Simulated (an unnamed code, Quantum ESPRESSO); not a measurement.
# LiF (Griceite): Raman and infrared activity

Aim: Raman and infrared lines of LiF (Griceite).

Program: Quantum ESPRESSO 8.0 development, patched. Level of theory: DFT LDA, scalar-relativistic, plane waves, PseudoDojo norm-conserving pseudopotentials. Results are calculated unless marked as measured.

**1. Set-up**

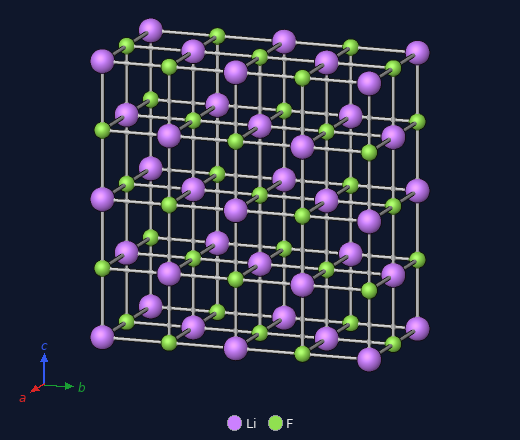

The starting structure, seen slightly off an axis (lithium purple, fluorine green). 1×2×2 cells are drawn. This picture shows the conventional cell, with its axes. Some periodic images of atoms are drawn too.

**2. A probe with smearing**

Before anything dear is run, a loose run with smearing shows whether this is a metal and how far the cell is from rest.

Contents of probe.in:

```
 &control
    calculation='scf',
    prefix='x',
    outdir='./tmp',
    pseudo_dir='./pseudo',
    tprnfor=.true.,
    tstress=.true.,
    verbosity='high',
 /
 &system
    ibrav=2,
    celldm(1)=7.61181683,
    nat=2,
    ntyp=2,
    ecutwfc=84.0,
    occupations='smearing',
    smearing='gaussian',
    degauss=0.01,
 /
 &electrons
    conv_thr=1.0d-07,
    mixing_beta=0.7,
    electron_maxstep=100,
 /
ATOMIC_SPECIES
 Li      6.9400  Li.upf
 F      18.9984  F.upf
ATOMIC_POSITIONS crystal
 Li     0.000000000   0.000000000   0.000000000
 F      0.500000000   0.500000000   0.500000000
K_POINTS automatic
 8 8 8 0 0 0
```

Started as:

```console
OMP_NUM_THREADS=1 mpirun -n 2 pw.x -nk 2 -in probe.in > probe.out
```

The log of the run:

```text
[banners, grids, parts of the stress and lines that vanish by symmetry left out]
Program PWSCF v.8.0dev
     bravais-lattice index     =            2
     lattice parameter (alat)  =       7.6118  a.u.
[...]
kinetic-energy cutoff     =      84.0000  Ry
     charge density cutoff     =     336.0000  Ry
     scf convergence threshold =      1.0E-07
[...]
Exchange-correlation= SLA-PW-NOGX-NOGC
                           (   1   4   0   0   0   0   0)
[...]
48 Sym. Ops., with inversion, found
[...]
(     0          1          0      )
                  (     0          0          1      )
[...]
(  0.0000000  1.0000000  0.0000000 )
                  (  0.0000000  0.0000000  1.0000000 )
[...]
(     1          0         -1      )
                  (     0          0         -1      )
[...]
(  0.0000000 -1.0000000  0.0000000 )
[...]
(     0          1         -1      )
                  (     0          1          0      )
[...]
( -1.0000000  0.0000000  0.0000000 )
                  (  0.0000000  1.0000000  0.0000000 )
[...]
number of k points=    29  Gaussian smearing, width (Ry)=  0.0100
[...]
End of self-consistent calculation
[...]
the Fermi energy is     4.7654 ev
!    total energy              =     -63.66078922 Ry
[...]
convergence has been achieved in   7 iterations
[...]
atom    1 type  1   force =     0.00000000    0.00000000   -0.00000000
     atom    2 type  2   force =    -0.00000000   -0.00000000    0.00000000
[...]
Total force =     0.000000     Total SCF correction =     0.000000
[...]
total   stress  (Ry/bohr**3)                   (kbar)     P=      -67.01
[...]
XML data file, charge density, pseudopotentials, collected wavefunctions

   JOB DONE.
```

Elapsed: 2.5 s, on 2 MPI ranks of Intel Xeon Platinum 8375C at 2.90GHz (Ice Lake), shared host; 4.6 s of CPU time.

Numbers from this step:

```
volume per atom   : 8.169 Å³
pressure          : -6.701 GPa
gap on the k-mesh : 8.864 eV
```

A gap of 8.9 eV opens on this mesh, so the crystal is taken as an insulator; the start stands at -6.7 GPa.

**3. Relaxing the cell and atoms**

The relaxation runs at a cutoff a fifth above that of the response, since stress converges more slowly with the basis than frequencies do. Forces and stress are brought to rest with tight thresholds.

Contents of relax.in:

```
 &control
    calculation='vc-relax',
    prefix='x',
    outdir='./tmp',
    pseudo_dir='./pseudo',
    tprnfor=.true.,
    tstress=.true.,
    forc_conv_thr=2.0d-05,
    etot_conv_thr=1.0d-07,
    nstep=40,
 /
 &system
    ibrav=2,
    celldm(1)=7.61181683,
    nat=2,
    ntyp=2,
    ecutwfc=101,
    occupations='fixed',
    nbnd=7,
 /
 &electrons
    conv_thr=1.0d-11,
    mixing_beta=0.7,
    electron_maxstep=100,
 /
 &ions
 /
 &cell
    press_conv_thr=0.2,
 /
ATOMIC_SPECIES
 Li      6.9400  Li.upf
 F      18.9984  F.upf
ATOMIC_POSITIONS crystal
 Li     0.000000000   0.000000000   0.000000000
 F      0.500000000   0.500000000   0.500000000
K_POINTS automatic
 8 8 8 0 0 0
```

Started as:

```console
OMP_NUM_THREADS=1 mpirun -n 2 pw.x -nk 2 -in relax.in > relax.out
```

The log of the run:

```text
[banners, grids, parts of the stress and lines that vanish by symmetry left out]
[banner, memory and clock lines left out]
Program PWSCF v.8.0dev

[...]
kinetic-energy cutoff     =     101.0000  Ry
     charge density cutoff     =     404.0000  Ry
     scf convergence threshold =      1.0E-11
[...]
energy convergence thresh.=      1.0E-07
     force convergence thresh. =      2.0E-05
     press convergence thresh. =      2.0E-01
     Exchange-correlation= SLA-PW-NOGX-NOGC
                           (   1   4   0   0   0   0   0)
[...]
48 Sym. Ops., with inversion, found
[...]
number of k points=    29
[...]
End of self-consistent calculation
[...]
highest occupied, lowest unoccupied level (ev):     0.5007    9.3649
!    total energy              =     -63.66081517 Ry
[...]
convergence has been achieved in   8 iterations
[...]
atom    1 type  1   force =     0.00000000    0.00000000    0.00000000
     atom    2 type  2   force =     0.00000000    0.00000000    0.00000000
     Total force =     0.000000     Total SCF correction =     0.000000
[...]
total   stress  (Ry/bohr**3)                   (kbar)     P=      -66.56
[...]
number of bfgs steps    =   0
[...]
CELL_PARAMETERS (alat=  7.61181683)
[...]
ATOMIC_POSITIONS (crystal)
Li               0.0000000000        0.0000000000        0.0000000000
F                0.5000000000        0.5000000000        0.5000000000
[...]
New effective cutoffs (rho, wfc):  412.65  103.29
[...]
End of self-consistent calculation
[...]
highest occupied, lowest unoccupied level (ev):     0.7776    9.9558
!    total energy              =     -63.66223068 Ry
[...]
convergence has been achieved in   6 iterations
[...]
atom    1 type  1   force =    -0.00000000   -0.00000000   -0.00000000
     atom    2 type  2   force =    -0.00000000    0.00000000    0.00000000
     Total force =     0.000000     Total SCF correction =     0.000000
[...]
total   stress  (Ry/bohr**3)                   (kbar)     P=      -45.32
[...]
number of bfgs steps    =   1
[...]
CELL_PARAMETERS (alat=  7.61181683)
[...]
ATOMIC_POSITIONS (crystal)
Li               0.0000000000       -0.0000000000        0.0000000000
F                0.5000000000        0.5000000000        0.5000000000
[...]
New effective cutoffs (rho, wfc):  427.19  106.93
[...]
End of self-consistent calculation
[...]
highest occupied, lowest unoccupied level (ev):     1.2226   10.9064
!    total energy              =     -63.66320560 Ry
[...]
convergence has been achieved in   7 iterations
[...]
atom    1 type  1   force =     0.00000000    0.00000000    0.00000000
     atom    2 type  2   force =    -0.00000000   -0.00000000    0.00000000
     Total force =     0.000000     Total SCF correction =     0.000000
[...]
total   stress  (Ry/bohr**3)                   (kbar)     P=       -6.02
[...]
number of bfgs steps    =   2
[...]
CELL_PARAMETERS (alat=  7.61181683)
[...]
ATOMIC_POSITIONS (crystal)
[...]
New effective cutoffs (rho, wfc):  429.40  107.48
[...]
End of self-consistent calculation
[...]
highest occupied, lowest unoccupied level (ev):     1.2913   11.0534
!    total energy              =     -63.66322002 Ry
[...]
convergence has been achieved in   7 iterations
[...]
atom    1 type  1   force =     0.00000000    0.00000000    0.00000000
     atom    2 type  2   force =    -0.00000000   -0.00000000   -0.00000000
     Total force =     0.000000     Total SCF correction =     0.000000
[...]
total   stress  (Ry/bohr**3)                   (kbar)     P=        0.62
[...]
number of bfgs steps    =   3
[...]
CELL_PARAMETERS (alat=  7.61181683)
[...]
ATOMIC_POSITIONS (crystal)
[...]
New effective cutoffs (rho, wfc):  429.19  107.43
[...]
End of self-consistent calculation
[...]
highest occupied, lowest unoccupied level (ev):     1.2849   11.0396
!    total energy              =     -63.66322017 Ry
[...]
convergence has been achieved in   5 iterations
[...]
atom    1 type  1   force =     0.00000000    0.00000000    0.00000000
     atom    2 type  2   force =    -0.00000000    0.00000000   -0.00000000
     Total force =     0.000000     Total SCF correction =     0.000000
[...]
total   stress  (Ry/bohr**3)                   (kbar)     P=       -0.01
[...]
number of bfgs steps    =   4
[...]
small trust_radius: resetting bfgs history
[...]
CELL_PARAMETERS (alat=  7.61181683)
[...]
ATOMIC_POSITIONS (crystal)
[...]
New effective cutoffs (rho, wfc):  429.19  107.43
[...]
End of self-consistent calculation
[...]
highest occupied, lowest unoccupied level (ev):     1.2849   11.0397
!    total energy              =     -63.66322017 Ry
[...]
convergence has been achieved in   2 iterations
[...]
atom    1 type  1   force =    -0.00000000   -0.00000000    0.00000000
     atom    2 type  2   force =     0.00000000    0.00000000   -0.00000000
     Total force =     0.000000     Total SCF correction =     0.000000
[...]
total   stress  (Ry/bohr**3)                   (kbar)     P=       -0.00
[...]
bfgs converged in   6 scf cycles and   5 bfgs steps
[...]
End of BFGS Geometry Optimization
     Final enthalpy           =     -63.6632201698 Ry
     File ./tmp/x.bfgs deleted, as requested
[...]
CELL_PARAMETERS (alat=  7.61181683)
[...]
ATOMIC_POSITIONS (crystal)
Li               0.0000000000       -0.0000000000        0.0000000000
F                0.5000000000        0.5000000000        0.5000000000
[...]
Final scf calculation at the relaxed structure.
[...]
kinetic-energy cutoff     =     101.0000  Ry
     charge density cutoff     =     404.0000  Ry
     scf convergence threshold =      1.0E-13
[...]
press convergence thresh. =      2.0E-01
     Exchange-correlation= SLA-PW-NOGX-NOGC
                           (   1   4   0   0   0   0   0)
[...]
48 Sym. Ops., with inversion, found
[...]
number of k points=    29
[...]
End of self-consistent calculation
[...]
highest occupied, lowest unoccupied level (ev):     1.2849   11.0397
!    total energy              =     -63.66321523 Ry
[...]
convergence has been achieved in  10 iterations
[...]
atom    1 type  1   force =    -0.00000000   -0.00000000   -0.00000000
     atom    2 type  2   force =     0.00000000    0.00000000    0.00000000
     Total force =     0.000000     Total SCF correction =     0.000000
[...]
total   stress  (Ry/bohr**3)                   (kbar)     P=       -0.11
[...]
XML data file, charge density, pseudopotentials, collected wavefunctions
```

Run time: 14 s. Hardware: 2 MPI ranks.

Step by step:

```tsv
step	energy less that of the first step (eV)	largest force (eV/Å)	pressure (GPa)	volume (Å³)
1	0.0000	0.0000	-6.66	16.34
2	-0.0193	0.0000	-4.53	15.79
3	-0.0325	0.0000	-0.60	14.99
4	-0.0327	0.0000	0.06	14.88
5	-0.0327	0.0000	0.00	14.89
6	-0.0327	0.0000	0.00	14.89
7	-0.0327	0.0000	-0.01	14.89
```

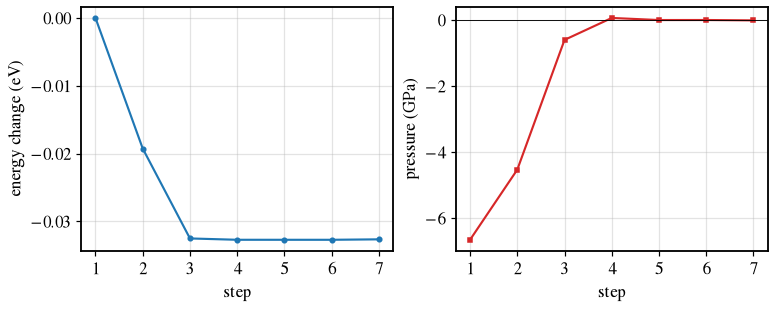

Energy and pressure along the relaxation.

```tsv
conventional cell, symmetrised	before	after	change
a (Å)	4.028	3.905	-3.1 %
b (Å)	4.028	3.905	-3.1 %
c (Å)	4.028	3.905	-3.1 %
volume (Å³/atom)	8.17	7.44	-8.9 %
```

Final coordinates:

```
CELL_PARAMETERS angstrom
-1.95248 0.00000 1.95248
0.00000 1.95248 1.95248
-1.95248 1.95248 0.00000
ATOMIC_POSITIONS crystal
Li 0.00000 0.00000 0.00000
F 0.50000 0.50000 0.50000
```

The last row of the table of steps is pw.x's closing run on a basis chosen anew for the final cell, so its energy can jump.

Read from the output:

| Quantity | Value |
| --- | --- |
| volume per atom | 7.443 Å³ |
| pressure | -0.01100 GPa |
| gap on the k-mesh | 9.755 eV |

The volume changes by -8.9 % from the cell with which this run began.

**4. Self-consistent run for the response**

Perturbation theory inherits every error of the wavefunctions, so the threshold is set near the limit of the arithmetic. With a gap, occupations are fixed, which also allows the response to an electric field.

Contents of scf.in:

```
 &control
    calculation='scf',
    prefix='x',
    outdir='./tmp',
    pseudo_dir='./pseudo',
    tprnfor=.true.,
    tstress=.true.,
 /
 &system
    ibrav=2,
    celldm(1)=7.37930639,
    nat=2,
    ntyp=2,
    ecutwfc=84.0,
    occupations='fixed',
    nbnd=7,
 /
 &electrons
    conv_thr=1.0d-12,
    mixing_beta=0.7,
    electron_maxstep=100,
 /
ATOMIC_SPECIES
 Li      6.9400  Li.upf
 F      18.9984  F.upf
ATOMIC_POSITIONS crystal
 Li     0.000000000   0.000000000   0.000000000
 F      0.500000000   0.500000000   0.500000000
K_POINTS automatic
 8 8 8 0 0 0
```

Started as:

```console
OMP_NUM_THREADS=1 mpirun -n 2 pw.x -nk 2 -in scf.in > scf.out
```

The log of the run:

```text
[banners, grids, parts of the stress and lines that vanish by symmetry left out]
[banner, memory and clock lines left out]
Program PWSCF v.8.0dev

[...]
kinetic-energy cutoff     =      84.0000  Ry
     charge density cutoff     =     336.0000  Ry
     scf convergence threshold =      1.0E-12
[...]
Exchange-correlation= SLA-PW-NOGX-NOGC
                           (   1   4   0   0   0   0   0)
[...]
48 Sym. Ops., with inversion, found
[...]
number of k points=    29
[...]
End of self-consistent calculation
[...]
highest occupied, lowest unoccupied level (ev):     1.2849   11.0398
!    total energy              =     -63.66318950 Ry
[...]
convergence has been achieved in   9 iterations
[...]
atom    1 type  1   force =     0.00000000    0.00000000    0.00000000
     atom    2 type  2   force =     0.00000000    0.00000000    0.00000000
     Total force =     0.000000     Total SCF correction =     0.000000
[...]
total   stress  (Ry/bohr**3)                   (kbar)     P=       -0.16
[...]
XML data file, charge density, pseudopotentials, collected wavefunctions
```

The job ended after 2.5 s (2 MPI ranks; 4.7 s of CPU time).

Read from the output:

```
pressure : -0.016 GPa
```

The cell stands at -0.016 GPa, close enough for phonons.

(Part 1 of 3 ends here.)

[Host names and launcher messages were left out of these logs when they were recorded.]

[Logs are printed without paths, hosts, clocks, repeated set-up lines and the standing remarks that a program may print on its own settings, such as how far it seeks lower states.]

[Hosts, paths, dates, database ids (printed as entryN), source tags and the programs' standing remarks are cut or masked in the printed files.]
